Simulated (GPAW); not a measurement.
**BaAg2As2: convergence and level of theory in optics**

How far do the settings move the optical read-outs of BaAg2As2?

Calculated with GPAW 26.7.0; DFT, PBE, plane-wave PAW (GPAW data sets), scalar-relativistic, RPA, optical limit.

## 1. The starting structure

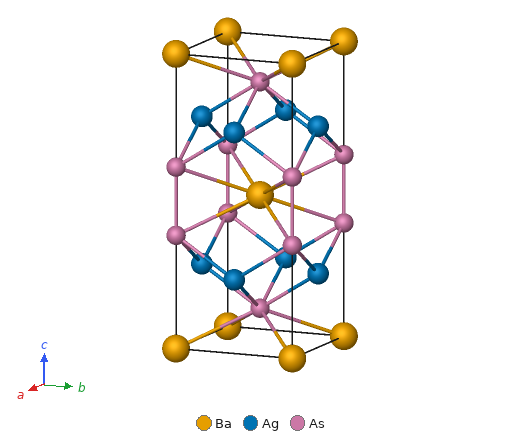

Start, viewed slightly off an axis; barium orange, silver blue, arsenic pink. This picture shows the conventional cell, with its axes. Some periodic images of atoms are drawn too.

## 2. Ground state

The self-consistent density comes first; it also tells whether there is a gap, which decides the occupations and the need for a Drude term.

This step: DFT, PBE, plane-wave PAW (GPAW data sets), scalar-relativistic, ground state (GPAW 26.7.0).

gs.py

```python
from ase import Atoms
from ase.dft.bandgap import bandgap
from gpaw import GPAW, PW, FermiDirac

atoms = Atoms(['Ba', 'Ag', 'Ag', 'As', 'As'],
              cell=[[-2.301250000000, 2.301250000000, 5.433600000000],
                    [2.301250000000, -2.301250000000, 5.433600000000],
                    [2.301250000000, 2.301250000000, -5.433600000000]],
              scaled_positions=[[0.000000000000, 0.000000000000, 0.000000000000],
                                [0.250000000000, 0.750000000000, 0.500000000000],
                                [0.750000000000, 0.250000000000, 0.500000000000],
                                [0.615800000000, 0.615800000000, 0.000000000000],
                                [0.384200000000, 0.384200000000, 0.000000000000]],
              pbc=[True, True, True])
atoms.calc = GPAW(mode=PW(500), xc='PBE', kpts={'size': (7, 7, 7), 'gamma': True},
                  occupations=FermiDirac(0.05), maxiter=150, txt='gs.txt')
print('energy (eV)', atoms.get_potential_energy())
print('Fermi level (eV)', atoms.calc.get_fermi_level())
print('valence electrons', atoms.calc.get_number_of_electrons())
print('gap (eV)', bandgap(atoms.calc, output=None)[0])
print('direct gap (eV)', bandgap(atoms.calc, direct=True, output=None)[0])
atoms.calc.write('gs.gpw')
```

Run with:

```sh
> OMP_NUM_THREADS=1 python gs.py
```

Numbers of over 12 decimals in the logs are rounded to 6 here.

What it wrote:

```text
__  _  _
 | _ |_)|_||  |
 |__||  | ||/\| - 26.7.0

Versions:
  Python: 3.12.14
  ASE:    3.29.0
  Numpy:  2.5.5
  Scipy:  1.18.1
  Libxc:  7.0.0

Input parameters:
  mode=PW(ecut=500.0),
  kpts=MonkhorstPack(size=(7, 7, 7), gamma=True),
  maxiter=150,
  occupations=Occupations(name='fermi-dirac', width=0.05, fixmagmom=False),
  xc=XC(name='PBE')

Diagonalizing LCAO Hamiltonian
Converting LCAO to pw mode

       As

[...]
| band index |      eig [eV] | occ [0-2] |
|          0 |       -47.678 |     2.000 |
|        ... |               |           |
|         20 |         3.860 |     2.000 |
|         21 |         4.027 |     2.000 |
[...]
|         35 |        13.545 |     0.000 |
|         36 |        15.447 |     0.000 |

No gap
No difference between direct/indirect transitions

--- standard output ---
energy (eV) -19.311756
Fermi level (eV) 8.299088
valence electrons 54.0
gap (eV) 0.0
direct gap (eV) 0.0
[key lines of the parts left out:]
Converged in 9 steps
Free energy:     -19.320174
dipole moment: (-29.171814, -29.171814, 3.163329)  # |e|*Ang
```

The job ended after 2.4 min (1 thread of Arm Neoverse V1, shared host; peak memory 0.29 GiB).

Read-outs, printed or worked out from the files:

- energy: -19.31 eV
- Fermi energy: 8.299 eV
- electrons: 54

There are states at the Fermi level within the smearing, so the occupations stay smeared and the carriers get a Drude term.

## 3. Bands for the response

The response needs many more empty bands than the density does.

This step: DFT, PBE, plane-wave PAW (GPAW data sets), scalar-relativistic, bands at fixed density (GPAW 26.7.0).

nscf.py

```python
from ase.dft.bandgap import bandgap
from gpaw import GPAW, FermiDirac

calc = GPAW('gs.gpw').fixed_density(kpts={'size': (10, 10, 10), 'gamma': True}, nbands=71, convergence={'bands': 65},
                                    occupations=FermiDirac(0.05), txt='nscf.txt')
print('gap (eV)', bandgap(calc, output=None)[0])
print('direct gap (eV)', bandgap(calc, direct=True, output=None)[0])
print('top band over the Fermi level (eV)', min(calc.get_eigenvalues(kpt=k)[64] for k in range(len(calc.get_ibz_k_points()))) - calc.get_fermi_level())
calc.write('full.gpw', mode='all')
```

Run with:

```sh
> OMP_NUM_THREADS=1 python nscf.py
```

What it wrote:

```text
Diagonalizing LCAO Hamiltonian
Converting LCAO to pw mode
convergence criteria:
- Maximum integral of absolute [eigenst]ate change: 4e-08 eV^2 / valence electron
maximum number of iterations: 150

SCF iterations
|iter     |      energy | eigst |  dens |
|iter:   1||             | +3.15 |       |
|iter:   2||             | +1.87 |       |
|iter:   3||             | +0.72 |       |
[...]
|iter:  19||             | -6.80 |       |
|iter:  20||             | -7.19 |       |
|iter:  21||             | -7.64c|       |
SCF steps: 21
  __  _  _
 | _ |_)|_||  |
 |__||  | ||/\| - 26.7.0

Versions:
  Python: 3.12.14
  ASE:    3.29.0
  Numpy:  2.5.5
  Scipy:  1.18.1
  Libxc:  7.0.0

Input parameters:
  mode=PW(ecut=500.0),
  convergence={'bands': 65},
  gpts=array([35, 35, 35]),
  kpts=MonkhorstPack(size=(10, 10, 10), gamma=True),
  maxiter=150,
  nbands=71,
  occupations=Occupations(name='fermi-dirac', width=0.05, fixmagmom=False),
  parallel={},
  xc=XC(name='PBE')

--- standard output ---
gap (eV) 0.0
direct gap (eV) 0.0
top band over the Fermi level (eV) 20.238342
```

Run time: 22 min. Hardware: 1 thread; peak memory 0.65 GiB.

## 4. Dielectric function, RPA

Local fields let the induced charge screen the field inside the cell, which as a rule lowers ε, most along directions where the density is uneven.

This step: DFT, PBE, plane-wave PAW (GPAW data sets), scalar-relativistic, RPA, optical limit (GPAW 26.7.0).

df.py

```python
from gpaw.response.df import DielectricFunction

df = DielectricFunction('full.gpw', frequencies={'type': 'nonlinear', 'domega0': 0.03, 'omega2': 8},
                        ecut=60,
                        eta=0.2,
                        nbands=65,
                        rate=0.1,
                        txt='df.txt')
for direction in ['x', 'z']:
    df.get_dielectric_function(xc='RPA', direction=direction, filename=f'df_{direction}.csv')
```

Run with:

```sh
> OMP_NUM_THREADS=1 python df.py
```

What it wrote:

```text
Using integrator: PointIntegrator
NonLinearFrequencyDescriptor(from 0.000 to 79.533 eV, 519 points)
Nonperiodic BCs:  [False False False]
Using integrator: PointIntegrator
NonLinearFrequencyDescriptor(from 0.000 to 79.533 eV, 519 points)
Nonperiodic BCs:  [False False False]
Using integrator: PointIntegrator

Calculating chi0 body with:
    Ground state adapter containing:
    Number of spins: 1
    Number of kpoints: 1000
    Number of irreducible kpoints: 102
    Number of completely occupied states: 25
    Number of partially occupied states: 29

[...]
Integral kind: spectral function wings

Calculating drude chi0 with:
    Number of frequency points:519
    Plasma frequency decay rate: 0.1 eV

    Ground state adapter containing:
    Number of spins: 1
    Number of kpoints: 1000
    Number of irreducible kpoints: 102
    Number of completely occupied states: 25
    Number of partially occupied states: 29

Symmetries of q_c:
    Direct symmetries (Uq -> q): 16
    Indirect symmetries (TUq -> q): 0
In total 16 allowed symmetries.

102 groups of equivalent kpoints. 89.8% reduction.

Integral kind: intraband
Plasma frequency:
[[2.2 +0.j 0.  +0.j 0.  +0.j]
 [0.  +0.j 2.2 +0.j 0.  +0.j]
 [0.  +0.j 0.  +0.j 3.71-0.j]]
```

Wall time 4.6 min (1 thread); peak memory 0.62 GiB.

Sum at mesh points, not converged in k. Table of Im ε by photon energy; read off at these points:

```
photon energy (eV)  E ∥ x  E ∥ z
               1.0   7.14   33.6
               1.6   9.48   23.4
               2.0   8.14   13.2
               2.8   10.5   9.67
               3.0   9.95   9.38
               4.0   9.01   6.82
               5.0   7.51   6.03
               6.0   5.45   5.31
               7.0   4.40   3.97
               8.0   3.56   3.08
               9.0   2.62   2.07
              10.0   1.80   1.48
              11.0   1.37   1.24
              12.0  0.967  0.941
              13.0  0.883  0.857
              14.0  0.824  0.798
              15.0  0.839  0.852
              16.0  0.938  0.812
              17.0  0.852  0.739
              18.0  0.859  0.780
              19.0  0.874  0.765
              20.0  0.713  0.733
```

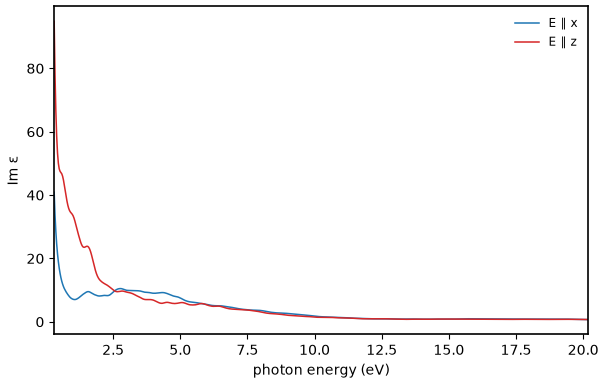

Im ε, plotted against photon energy.

The most distinct maxima of the Im ε (E ∥ x) lie at 1.56 and 2.78 eV, the highest at 2.78 eV. 

## 5. ALDA kernel

ALDA on top of RPA lets exchange and correlation respond too.

This step: DFT, PBE, plane-wave PAW (GPAW data sets), scalar-relativistic, linear-response TDDFT with the ALDA kernel, optical limit (GPAW 26.7.0).

df.py: that of step 4 with these lines changed.

```diff
@@ -9,2 +9,2 @@
 for direction in ['x', 'z']:
-    df.get_dielectric_function(xc='RPA', direction=direction, filename=f'df_{direction}.csv')
+    df.get_dielectric_function(xc='ALDA', direction=direction, filename=f'df_{direction}.csv')
```

Run with:

```sh
> OMP_NUM_THREADS=1 python df.py
```

What it wrote:

```text
Using integrator: PointIntegrator
NonLinearFrequencyDescriptor(from 0.000 to 79.533 eV, 519 points)
Nonperiodic BCs:  [False False False]
Using integrator: PointIntegrator
NonLinearFrequencyDescriptor(from 0.000 to 79.533 eV, 519 points)
Nonperiodic BCs:  [False False False]
Using integrator: PointIntegrator

Calculating chi0 body with:
    Ground state adapter containing:
    Number of spins: 1
    Number of kpoints: 1000
    Number of irreducible kpoints: 102
    Number of completely occupied states: 25
    Number of partially occupied states: 29

[...]
Integral kind: spectral function wings

Calculating drude chi0 with:
    Number of frequency points:519
    Plasma frequency decay rate: 0.1 eV

    Ground state adapter containing:
    Number of spins: 1
    Number of kpoints: 1000
    Number of irreducible kpoints: 102
    Number of completely occupied states: 25
    Number of partially occupied states: 29

Symmetries of q_c:
    Direct symmetries (Uq -> q): 16
    Indirect symmetries (TUq -> q): 0
In total 16 allowed symmetries.

102 groups of equivalent kpoints. 89.8% reduction.

Integral kind: intraband
Plasma frequency:
[[2.2 +0.j 0.  +0.j 0.  +0.j]
 [0.  +0.j 2.2 +0.j 0.  +0.j]
 [0.  +0.j 0.  +0.j 3.71-0.j]]
```

It took 4.7 min on 1 thread; peak memory 1.6 GiB.

The runs together, line E ∥ x. Table of Im ε, E ∥ x by photon energy; read off at these points:

```
photon energy (eV)  base run  ALDA kernel
               1.0      7.14         7.24
               1.6      9.48         9.72
               2.0      8.14         8.39
               2.8      10.5         10.9
               3.0      9.95         10.4
               4.0      9.01         9.43
               5.0      7.51         7.64
               6.0      5.45         5.61
               7.0      4.40         4.49
               8.0      3.56         3.56
               9.0      2.62         2.57
              10.0      1.80         1.74
              11.0      1.37         1.36
              12.0     0.967        0.969
              13.0     0.883        0.907
              14.0     0.824        0.862
              15.0     0.839        0.889
              16.0     0.938        0.993
              17.0     0.852        0.906
              18.0     0.859        0.915
              19.0     0.874        0.904
              20.0     0.713        0.741
```

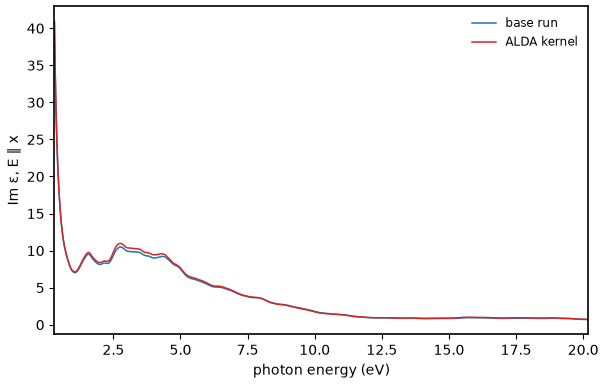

Im ε, E ∥ x, plotted against photon energy.

## 6. Outcome

The carriers' damping of 0.1 eV is typed, not computed; it shapes the response at the lowest energies. Spin-orbit coupling is left out although heavy atoms are present. The curves end at 20 eV, about where the summed bands run out. In this version of GPAW the matrix elements of the optical limit are incomplete, which can lower ε − 1 by up to a tenth where first-row anions or d states rule, and shift it by more in d metals. GPAW's carrier term has the form −ωp²/(ω + i·rate)², which damps like twice the rate and fails at low energy, so the curves leave the lowest energies out. In the base run the sum runs over mesh points 0.19 Å⁻¹ apart with no interpolation, so peaks are partly noise of the mesh, and the Drude plasma energy, a sum over the Fermi surface, isn't converged.

[Machine, clock and banner lines and Python warnings are left out of the logs.]

[Logs are printed without paths, hosts, clocks, repeated set-up lines and the standing remarks that a program may print on its own settings, such as how far it seeks lower states.]

[Hosts, paths, dates, database ids (printed as entryN), source tags and the programs' standing remarks are cut or masked in the printed files.]
